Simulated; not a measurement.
# Vibrational spectrum of crystalline LiF

Griceite (LiF, space group Fm3̄m, No. 225), a = 3.990 Å. The plot shows phonons computed with r²SCAN from force constants that density-functional perturbation theory gave on 4 × 4 × 4 wavevectors (a plane-wave cutoff of 500 eV and 12 × 12 × 12 k-points), at the computed lattice constants. The density of states beside it is slightly smoothed.

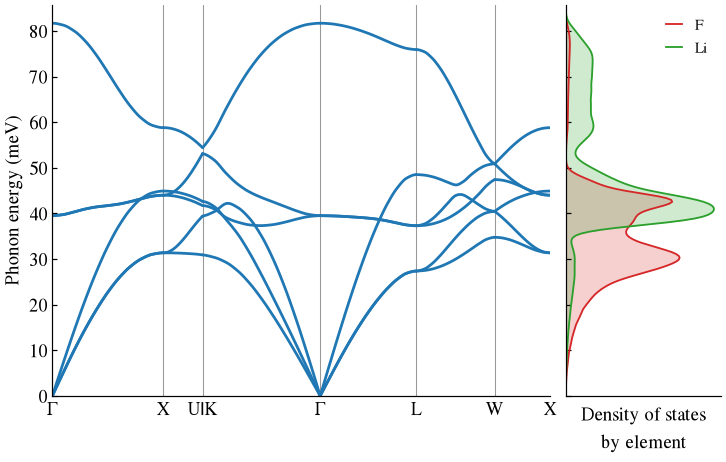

The top of the dispersion is 81.7 meV, reached at Γ. In the lowest 30 % of the frequency range F has 79 % of the density of states, in the highest quarter Li has 88 %. Half of the modes lie below 40.4 meV, and the density of states is highest near 42.2 meV. Along Γ–X, for example, the two lowest branches coincide: they are the transverse acoustic pair, which reaches 31.4 meV at X. With these modes the heat capacity at 300 K is 80 % of the Dulong–Petit value. Close to Γ the long-range electric field of the longitudinal optical vibrations matters: towards X the highest mode starts at 81.7 meV, while without that field no zone-centre mode would lie above 39.5 meV.

```
point                   frequencies (meV)
    Γ           0.0 (3×), 39.5 (2×), 81.7
    X    31.4 (2×), 44.0 (2×), 44.9, 58.8
 U, K  30.9, 39.4, 41.7, 42.7, 53.1, 54.4
    L    27.4 (2×), 37.3 (2×), 48.5, 75.9
    W    34.8, 40.5 (2×), 47.4, 50.9 (2×)
```

The run (DFPT phonons, r2SCAN, LiF, 2 atoms, k-mesh 12×12×12, cutoff 500 eV, q-mesh 4×4×4) took 4.4 min on 4 threads of Arm Neoverse V1, shared host.
